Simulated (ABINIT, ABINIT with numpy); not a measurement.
# Zero-point renormalisation of the gap of CsH by perturbation theory, part 2 of 3

How far do phonons shift the band edges of CsH, and how fast does the sum over wavevectors converge?

ABINIT 10.8.3; DFT LDA, scalar-relativistic, plane waves, PseudoDojo norm-conserving pseudopotentials.

So far. Step 4 (Phonons and first-order potentials): The ε∞ is isotropic, 4.21. Step 7 (Self-energy, k-mesh 8×8×8, fine mesh 8×8×8): On the mass shell the zero-point shift moves by +147 meV from the mesh before. The relaxed cell has a = 3.637 Å (conventional setting).

## (8) Self-energy, k-mesh 16×16×16, fine mesh 16×16×16

A denser mesh for the sum, with the potentials interpolated from the coarse one.

eph_q16.abi reads:

```
# electron-phonon self-energy
optdriver 7
eph_task 4
getddb_filepath "merged_DDB"
getdvdb_filepath "merged_DVDB"
getwfk_filepath "nscf16_15o_WFK"
getpot_filepath "gso_POT"
ddb_ngqpt 4 4 4
eph_ngqpt_fine 16 16 16
eph_stern 1
eph_intmeth 1
zcut 0.01 eV
tmesh 0.0 100.0 9
gw_qprange 0
symsigma 1
eph_frohl_ntheta 12
nfreqsp 241
freqspmax 2.4 eV
prtphdos 0
mixprec 1
boxcutmin 1.1
tolwfr 1.0d-14

# basis, mesh and filling
ecut 37.0
ngkpt 16 16 16
nshiftk 1
shiftk 0.0 0.0 0.0
istwfk *1
occopt 1
nband 15
nstep 100
diemac 9.0
prtebands 0
prtgsr 0

# cell and atoms
acell 6.872214375 6.872214375 6.872214375
rprim 
    1.0 0.0 0.0
    0.0 1.0 0.0
    0.0 0.0 1.0
ntypat 2
znucl 55 1
natom 2
typat 1 2
xred 
    0.0 0.0 0.0
    0.5 0.5 0.5
pp_dirpath "./pseudo"
pseudos "Cs.upf, H.upf"
```

The run is started by

```
OMP_NUM_THREADS=1 mpirun -n 8 abinit eph_q16.abi > eph_q16.log
```

Numbers of over 12 decimals in the logs are rounded to 6 here.

The program printed:

```text
- input  file    -> eph_q16.abi
- output file    -> eph_q16.abo
- root for input  files -> eph_q16i
- root for output files -> eph_q16o

 Symmetries : space group Pm -3 m (#221); Bravais cP (primitive cubic)
================================================================================
 Values of the parameters that define the memory need of the present run
     intxc =       0    ionmov =       0      iscf =       7    lmnmax =       8
     lnmax =       8     mgfft =      24  mpssoang =       4    mqgrid =    3001
[...]
tolwfr      1.00000000E-14
            tmesh      0.00000000E+00  1.00000000E+02  9.00000000E+00
            typat      1  2
           xangst      0.0000000000E+00  0.0000000000E+00  0.0000000000E+00
[...]
xcart      0.0000000000E+00  0.0000000000E+00  0.0000000000E+00
                       3.4361071875E+00  3.4361071875E+00  3.4361071875E+00
             xred      0.0000000000E+00  0.0000000000E+00  0.0000000000E+00
                       5.0000000000E-01  5.0000000000E-01  5.0000000000E-01
             zcut      3.67493222E-04 Hartree
            znucl       55.00000    1.00000

================================================================================
```

Elapsed: 21 s, on 8 MPI ranks of Arm Neoverse V1, shared host; peak memory 0.23 GiB; 2.8 min of CPU time.

Bands 1 to 5 are filled; E_QP and Z are left blank where the level sits near a pole and the linearised equation fails. Self energy, by row:

```tsv
T (K)	k1	k2	k3	band	E_KS (eV)	E_QP (eV)	E_QP - E_KS (eV)	Re Sigma(E_KS) (eV)	Im Sigma(E_KS) (eV)	Z	Fan-Migdal (eV)	Debye-Waller (eV)
0	0.5	0.5	0.5	5	3.532	3.639	0.107	0.134	-0.003	0.794	-2.642	2.776
0	0.5	0.5	0.5	6	5.953	5.848	-0.104	-0.129	-0.002	0.805	-0.076	-0.053
0	0.5	0.5	0.5	7	5.953	5.848	-0.104	-0.129	-0.002	0.805	-0.076	-0.053
0	0.5	0.5	0.5	8	5.953	5.848	-0.104	-0.129	-0.002	0.805	-0.076	-0.053
300	0.5	0.5	0.5	5	3.532	3.597	0.065	0.094	-0.005	0.693	-3.763	3.857
300	0.5	0.5	0.5	6	5.953	-	-	-0.141	-0.013	-	-0.055	-0.086
300	0.5	0.5	0.5	7	5.953	-	-	-0.141	-0.013	-	-0.055	-0.086
300	0.5	0.5	0.5	8	5.953	-	-	-0.141	-0.013	-	-0.055	-0.086
600	0.5	0.5	0.5	5	3.532	-	-	0.095	-0.013	-	-6.119	6.215
600	0.5	0.5	0.5	6	5.953	-	-	-0.177	-0.067	-	-0.033	-0.144
600	0.5	0.5	0.5	7	5.953	-	-	-0.177	-0.067	-	-0.033	-0.144
600	0.5	0.5	0.5	8	5.953	-	-	-0.177	-0.067	-	-0.033	-0.144
```

Non-adiabatic Allen-Heine-Cardona theory, fixed cell. Table of shift of the fundamental gap, on the mass shell by temperature:

```tsv
temperature (K)	shift of the fundamental gap, on the mass shell (meV)
0	-263
100	-251
200	-238
300	-235
400	-242
500	-255
600	-272
700	-291
800	-313
```

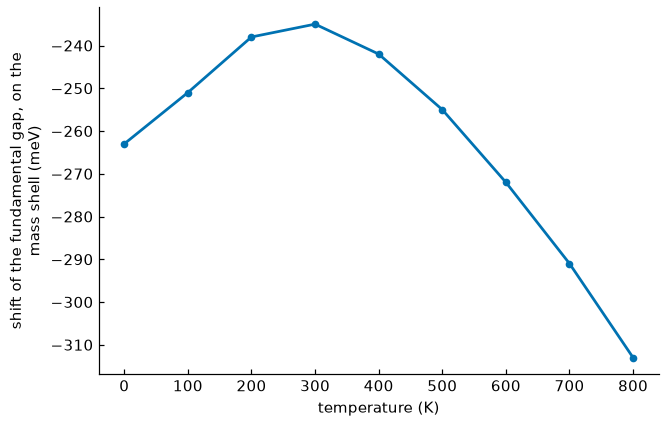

Shift of the fundamental gap, on the mass shell, plotted against temperature.

On the mass shell the zero-point shift moves by +46 meV from the mesh before.

## (9) Bands for the sum, k-mesh 24×24×24

Against step 5, at the same geometry, the k-mesh changes.

nscf24_15.abi reads:

```
# bands on the mesh of the sum
iscf -2
getden_filepath "gso_DEN"
tolwfr 1.0d-16
nbdbuf 4
prtwf 1

# basis, mesh and filling
ecut 37.0
ngkpt 24 24 24
nshiftk 1
shiftk 0.0 0.0 0.0
istwfk *1
occopt 1
nband 19
nstep 100
diemac 9.0
prtebands 0
prtgsr 0

# cell and atoms
acell 6.872214375 6.872214375 6.872214375
rprim 
    1.0 0.0 0.0
    0.0 1.0 0.0
    0.0 0.0 1.0
ntypat 2
znucl 55 1
natom 2
typat 1 2
xred 
    0.0 0.0 0.0
    0.5 0.5 0.5
pp_dirpath "./pseudo"
pseudos "Cs.upf, H.upf"
```

The mesh is denser.

The run is started by

```
OMP_NUM_THREADS=1 mpirun -n 8 abinit nscf24_15.abi > nscf24_15.log
```

The program printed:

```text
- input  file    -> nscf24_15.abi
- output file    -> nscf24_15.abo
- root for input  files -> nscf24_15i
- root for output files -> nscf24_15o

 Symmetries : space group Pm -3 m (#221); Bravais cP (primitive cubic)
================================================================================
 Values of the parameters that define the memory need of the present run
     intxc =       0    ionmov =       0      iscf =      -2    lmnmax =       8
     lnmax =       8     mgfft =      40  mpssoang =       4    mqgrid =    3001
[...]
[...]
                       outvars : Printing only first  50 k-points.
           xangst      0.0000000000E+00  0.0000000000E+00  0.0000000000E+00
[...]
xcart      0.0000000000E+00  0.0000000000E+00  0.0000000000E+00
                       3.4361071875E+00  3.4361071875E+00  3.4361071875E+00
             xred      0.0000000000E+00  0.0000000000E+00  0.0000000000E+00
                       5.0000000000E-01  5.0000000000E-01  5.0000000000E-01
            znucl       55.00000    1.00000

================================================================================
```

Wall time 3.6 min (8 MPI ranks); peak memory 0.13 GiB; 29 min of CPU time.

## (10) Self-energy, k-mesh 24×24×24, fine mesh 24×24×24

A denser mesh for the sum, with the potentials interpolated from the coarse one.

eph_q24.abi, as its differences from eph_q16.abi of step 8:

```diff
@@ -5,6 +5,6 @@
 getdvdb_filepath "merged_DVDB"
-getwfk_filepath "nscf16_15o_WFK"
+getwfk_filepath "nscf24_15o_WFK"
 getpot_filepath "gso_POT"
 ddb_ngqpt 4 4 4
-eph_ngqpt_fine 16 16 16
+eph_ngqpt_fine 24 24 24
 eph_stern 1
@@ -25,3 +25,3 @@
 ecut 37.0
-ngkpt 16 16 16
+ngkpt 24 24 24
 nshiftk 1
```

The run is started by

```
OMP_NUM_THREADS=1 mpirun -n 8 abinit eph_q24.abi > eph_q24.log
```

The program printed:

```text
- input  file    -> eph_q24.abi
- output file    -> eph_q24.abo
- root for input  files -> eph_q24i
- root for output files -> eph_q24o

 Symmetries : space group Pm -3 m (#221); Bravais cP (primitive cubic)
================================================================================
 Values of the parameters that define the memory need of the present run
     intxc =       0    ionmov =       0      iscf =       7    lmnmax =       8
     lnmax =       8     mgfft =      24  mpssoang =       4    mqgrid =    3001
[...]
tolwfr      1.00000000E-14
            tmesh      0.00000000E+00  1.00000000E+02  9.00000000E+00
            typat      1  2
           xangst      0.0000000000E+00  0.0000000000E+00  0.0000000000E+00
[...]
xcart      0.0000000000E+00  0.0000000000E+00  0.0000000000E+00
                       3.4361071875E+00  3.4361071875E+00  3.4361071875E+00
             xred      0.0000000000E+00  0.0000000000E+00  0.0000000000E+00
                       5.0000000000E-01  5.0000000000E-01  5.0000000000E-01
             zcut      3.67493222E-04 Hartree
            znucl       55.00000    1.00000

================================================================================
```

Wall time 60 s (8 MPI ranks); peak memory 0.47 GiB.

Bands 1 to 5 are filled; E_QP and Z are left blank where the level sits near a pole and the linearised equation fails. Self energy, by row:

```tsv
T (K)	k1	k2	k3	band	E_KS (eV)	E_QP (eV)	E_QP - E_KS (eV)	Re Sigma(E_KS) (eV)	Im Sigma(E_KS) (eV)	Z	Fan-Migdal (eV)	Debye-Waller (eV)
0	0.5	0.5	0.5	5	3.532	3.629	0.097	0.131	-0.004	0.737	-2.645	2.776
0	0.5	0.5	0.5	6	5.953	5.859	-0.094	-0.127	-0.004	0.737	-0.074	-0.053
0	0.5	0.5	0.5	7	5.953	5.859	-0.094	-0.127	-0.004	0.737	-0.074	-0.053
0	0.5	0.5	0.5	8	5.953	5.859	-0.094	-0.127	-0.004	0.737	-0.074	-0.053
300	0.5	0.5	0.5	5	3.532	3.588	0.056	0.09	-0.007	0.62	-3.789	3.879
300	0.5	0.5	0.5	6	5.953	5.853	-0.1	-0.138	-0.011	0.72	-0.051	-0.087
300	0.5	0.5	0.5	7	5.953	5.853	-0.1	-0.138	-0.011	0.72	-0.051	-0.087
300	0.5	0.5	0.5	8	5.953	5.853	-0.1	-0.138	-0.011	0.72	-0.051	-0.087
600	0.5	0.5	0.5	5	3.532	-	-	0.084	-0.026	-	-6.174	6.258
600	0.5	0.5	0.5	6	5.953	-	-	-0.165	-0.042	-	-0.02	-0.145
600	0.5	0.5	0.5	7	5.953	-	-	-0.165	-0.042	-	-0.02	-0.145
600	0.5	0.5	0.5	8	5.953	-	-	-0.165	-0.042	-	-0.02	-0.145
```

Non-adiabatic Allen-Heine-Cardona theory, fixed cell. The shift of the fundamental gap, on the mass shell by temperature:

```tsv
temperature (K)	shift of the fundamental gap, on the mass shell (meV)
0	-258
100	-246
200	-233
300	-228
400	-231
500	-238
600	-249
700	-263
800	-277
```

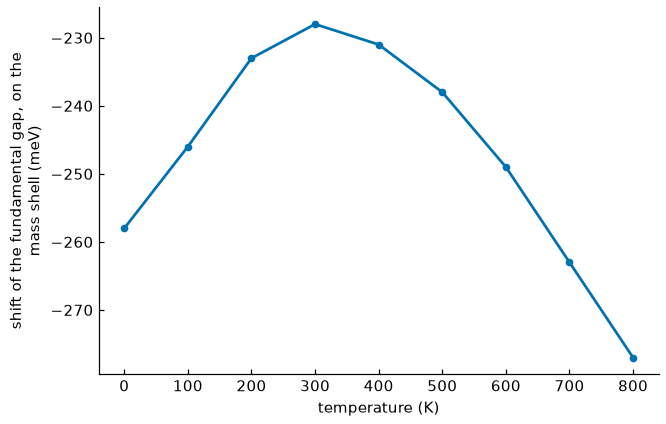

Shift of the fundamental gap, on the mass shell against temperature.

On the mass shell the zero-point shift moves by +5 meV from the mesh before.

## (11) Self-energy on 24×24×24, no Fröhlich term, k-mesh 24×24×24, fine mesh 24×24×24

eph_q24-nofrohl.abi, as its differences from eph_q24.abi of step 10:

```diff
@@ -15,3 +15,3 @@
 symsigma 1
-eph_frohl_ntheta 12
+eph_frohl_ntheta 0
 nfreqsp 241
```

The run is started by

```
OMP_NUM_THREADS=1 mpirun -n 8 abinit eph_q24-nofrohl.abi > eph_q24-nofrohl.log
```

The program printed:

```text
- input  file    -> eph_q24-nofrohl.abi
- output file    -> eph_q24-nofrohl.abo
- root for input  files -> eph_q24-nofrohli
- root for output files -> eph_q24-nofrohlo

 Symmetries : space group Pm -3 m (#221); Bravais cP (primitive cubic)
================================================================================
 Values of the parameters that define the memory need of the present run
     intxc =       0    ionmov =       0      iscf =       7    lmnmax =       8
     lnmax =       8     mgfft =      24  mpssoang =       4    mqgrid =    3001
[...]
tolwfr      1.00000000E-14
            tmesh      0.00000000E+00  1.00000000E+02  9.00000000E+00
            typat      1  2
           xangst      0.0000000000E+00  0.0000000000E+00  0.0000000000E+00
[...]
xcart      0.0000000000E+00  0.0000000000E+00  0.0000000000E+00
                       3.4361071875E+00  3.4361071875E+00  3.4361071875E+00
             xred      0.0000000000E+00  0.0000000000E+00  0.0000000000E+00
                       5.0000000000E-01  5.0000000000E-01  5.0000000000E-01
             zcut      3.67493222E-04 Hartree
            znucl       55.00000    1.00000

================================================================================
```

Wall time 58 s (8 MPI ranks); peak memory 0.47 GiB; 7.4 min of CPU time.

Numbers from this step:

```yaml
zero_point_shift_linearised: -143 meV
zero_point_shift_on_the_mass_shell: -194 meV
valence_shift: 99 meV, on the mass shell, 0 K
conduction_shift: -95 meV, on the mass shell, 0 K
gap_shift_at_300_k: -164 meV
```

Bands 1 to 5 are filled; E_QP and Z are left blank where the level sits near a pole and the linearised equation fails. Self energy, by row:

```tsv
T (K)	k1	k2	k3	band	E_KS (eV)	E_QP (eV)	E_QP - E_KS (eV)	Re Sigma(E_KS) (eV)	Im Sigma(E_KS) (eV)	Z	Fan-Migdal (eV)	Debye-Waller (eV)
0	0.5	0.5	0.5	5	3.532	3.605	0.073	0.099	-0.004	0.737	-2.677	2.776
0	0.5	0.5	0.5	6	5.953	5.882	-0.07	-0.095	-0.004	0.737	-0.042	-0.053
0	0.5	0.5	0.5	7	5.953	5.882	-0.07	-0.095	-0.004	0.737	-0.042	-0.053
0	0.5	0.5	0.5	8	5.953	5.882	-0.07	-0.095	-0.004	0.737	-0.042	-0.053
300	0.5	0.5	0.5	5	3.532	3.568	0.036	0.058	-0.007	0.62	-3.821	3.879
300	0.5	0.5	0.5	6	5.953	5.876	-0.077	-0.106	-0.011	0.72	-0.02	-0.087
300	0.5	0.5	0.5	7	5.953	5.876	-0.077	-0.106	-0.011	0.72	-0.02	-0.087
300	0.5	0.5	0.5	8	5.953	5.876	-0.077	-0.106	-0.011	0.72	-0.02	-0.087
600	0.5	0.5	0.5	5	3.532	-	-	0.052	-0.026	-	-6.206	6.258
600	0.5	0.5	0.5	6	5.953	-	-	-0.134	-0.042	-	0.012	-0.145
600	0.5	0.5	0.5	7	5.953	-	-	-0.134	-0.042	-	0.012	-0.145
600	0.5	0.5	0.5	8	5.953	-	-	-0.134	-0.042	-	0.012	-0.145
```

Non-adiabatic Allen-Heine-Cardona theory, fixed cell. Shift of the fundamental gap, on the mass shell against temperature:

```tsv
temperature (K)	shift of the fundamental gap, on the mass shell (meV)
0	-194
100	-182
200	-169
300	-164
400	-167
500	-174
600	-186
700	-199
800	-213
```

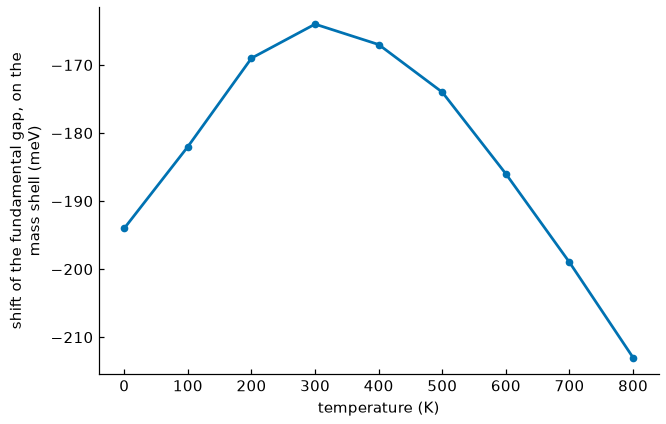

Shift of the fundamental gap, on the mass shell against temperature.

This run: without the analytic Froehlich term at the zone centre.

The two runs compared:

```tsv
quantity	this run	reference run on the same mesh	difference
zero-point shift on the mass shell (meV)	-194	-258	64
valence shift (meV, on the mass shell, 0 K)	99	131	-32
conduction shift (meV, on the mass shell, 0 K)	-95	-127	32
gap shift at 300 K (meV)	-164	-228	64
```

One result that differs is the gap shift at 300 K, -164 meV against -228 meV.

## (12) Convergence with the mesh

This step: DFT LDA, scalar-relativistic, plane waves, PseudoDojo norm-conserving pseudopotentials (ABINIT with numpy post-processing).

Hardware: a CPU of Arm Neoverse V1, shared host.

Fundamental gap on each mesh; potentials interpolated from the coarse mesh. Series, by row:

```tsv
mesh of the sum	Kohn-Sham gap (eV)	zero-point shift, linearised quasiparticle equation (meV)	zero-point shift on the mass shell (meV)	the same without the Froehlich term at the zone centre (meV)	shift at 300 K on the mass shell (meV)	CPU time with the phonons (s)
4x4x4	2.421	-424	-456	-64	-385	7313
8x8x8	2.421	-275	-309	-117	-269	7436
16x16x16	2.421	-211	-263	-168	-235	7943
24x24x24	2.421	-191	-258	-194	-228	9380
```

## (13) Self-energy on 8×8×8, no dipole parts in the interpolation, k-mesh 8×8×8, fine mesh 8×8×8

In this try the input is made faulty on purpose, to show what that does.

This step: DFT LDA, scalar-relativistic, plane waves, PseudoDojo norm-conserving pseudopotentials (ABINIT 10.8.3).

eph_q8-nodip.abi, as its differences from eph_q24-nofrohl.abi of step 11:

```diff
@@ -5,6 +5,6 @@
 getdvdb_filepath "merged_DVDB"
-getwfk_filepath "nscf24_15o_WFK"
+getwfk_filepath "nscf8_15o_WFK"
 getpot_filepath "gso_POT"
 ddb_ngqpt 4 4 4
-eph_ngqpt_fine 24 24 24
+eph_ngqpt_fine 8 8 8
 eph_stern 1
@@ -15,3 +15,3 @@
 symsigma 1
-eph_frohl_ntheta 0
+eph_frohl_ntheta 12
 nfreqsp 241
@@ -22,2 +22,4 @@
 tolwfr 1.0d-14
+dipdip 0
+dvdb_add_lr 0
 
@@ -25,3 +27,3 @@
 ecut 37.0
-ngkpt 24 24 24
+ngkpt 8 8 8
 nshiftk 1
```

The run is started by

```
OMP_NUM_THREADS=1 mpirun -n 8 abinit eph_q8-nodip.abi > eph_q8-nodip.log
```

The program printed:

```text
- input  file    -> eph_q8-nodip.abi
- output file    -> eph_q8-nodip.abo
- root for input  files -> eph_q8-nodipi
- root for output files -> eph_q8-nodipo

 Symmetries : space group Pm -3 m (#221); Bravais cP (primitive cubic)
================================================================================
 Values of the parameters that define the memory need of the present run
     intxc =       0    ionmov =       0      iscf =       7    lmnmax =       8
     lnmax =       8     mgfft =      24  mpssoang =       4    mqgrid =    3001
[...]
tolwfr      1.00000000E-14
            tmesh      0.00000000E+00  1.00000000E+02  9.00000000E+00
            typat      1  2
           xangst      0.0000000000E+00  0.0000000000E+00  0.0000000000E+00
[...]
xcart      0.0000000000E+00  0.0000000000E+00  0.0000000000E+00
                       3.4361071875E+00  3.4361071875E+00  3.4361071875E+00
             xred      0.0000000000E+00  0.0000000000E+00  0.0000000000E+00
                       5.0000000000E-01  5.0000000000E-01  5.0000000000E-01
             zcut      3.67493222E-04 Hartree
            znucl       55.00000    1.00000

================================================================================
```

Run time: 6.8 s. Hardware: 8 MPI ranks; peak memory 0.12 GiB; 50 s of CPU time.

Numbers from this step:

- zero-point shift, linearised: -250 meV
- zero-point shift on the mass shell: -274 meV
- valence shift: 141 meV, on the mass shell, 0 K
- conduction shift: -133 meV, on the mass shell, 0 K
- Z of the valence top: 0.898
- Z of the conduction bottom: 0.937
- gap shift at 300 K: -234 meV

Bands 1 to 5 are filled. Self energy, by row:

```tsv
T (K)	k1	k2	k3	band	E_KS (eV)	E_QP (eV)	E_QP - E_KS (eV)	Re Sigma(E_KS) (eV)	Im Sigma(E_KS) (eV)	Z	Fan-Migdal (eV)	Debye-Waller (eV)
0	0.5	0.5	0.5	5	3.532	3.658	0.126	0.141	-0.001	0.898	-2.637	2.777
0	0.5	0.5	0.5	6	5.953	5.828	-0.124	-0.133	-0.001	0.937	-0.079	-0.053
0	0.5	0.5	0.5	7	5.953	5.828	-0.124	-0.133	-0.001	0.937	-0.079	-0.053
0	0.5	0.5	0.5	8	5.953	5.828	-0.124	-0.133	-0.001	0.937	-0.079	-0.053
300	0.5	0.5	0.5	5	3.532	3.611	0.08	0.095	-0.002	0.842	-3.689	3.784
300	0.5	0.5	0.5	6	5.953	5.835	-0.118	-0.139	-0.002	0.852	-0.054	-0.084
300	0.5	0.5	0.5	7	5.953	5.835	-0.118	-0.139	-0.002	0.852	-0.054	-0.084
300	0.5	0.5	0.5	8	5.953	5.835	-0.118	-0.139	-0.002	0.852	-0.054	-0.084
600	0.5	0.5	0.5	5	3.532	3.578	0.047	0.062	-0.003	0.755	-6.005	6.066
600	0.5	0.5	0.5	6	5.953	5.832	-0.121	-0.159	-0.003	0.758	-0.019	-0.141
600	0.5	0.5	0.5	7	5.953	5.832	-0.121	-0.159	-0.003	0.758	-0.019	-0.141
600	0.5	0.5	0.5	8	5.953	5.832	-0.121	-0.159	-0.003	0.758	-0.019	-0.141
```

Non-adiabatic Allen-Heine-Cardona theory, fixed cell. Shift of the fundamental gap, on the mass shell against temperature:

```tsv
temperature (K)	shift of the fundamental gap, on the mass shell (meV)
0	-274
100	-260
200	-243
300	-234
400	-227
500	-223
600	-221
700	-220
800	-219
```

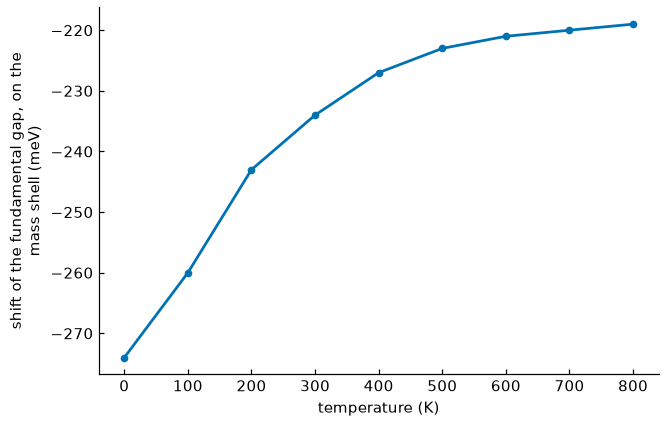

Shift of the fundamental gap, on the mass shell against temperature.

This run: long-range dipole terms switched off.

The setting is unsound, so these numbers are not to be trusted.

The two runs compared:

```tsv
quantity	this run	reference run on the same mesh	difference
zero-point shift on the mass shell (meV)	-274	-309	35
valence shift (meV, on the mass shell, 0 K)	141	158	-17
conduction shift (meV, on the mass shell, 0 K)	-133	-151	18
gap shift at 300 K (meV)	-234	-269	35
```

The two runs differ clearly in the gap shift at 300 K: -234 meV against -269 meV.

(Part 2 of 3 ends here.)

[Launcher and loader lines and one remark on files are left out of these logs.]

[Logs are printed without paths, hosts, clocks, repeated set-up lines and the standing remarks that a program may print on its own settings, such as how far it seeks lower states.]

[Hosts, paths, dates, database ids (printed as entryN), source tags and the programs' standing remarks are cut or masked in the printed files.]
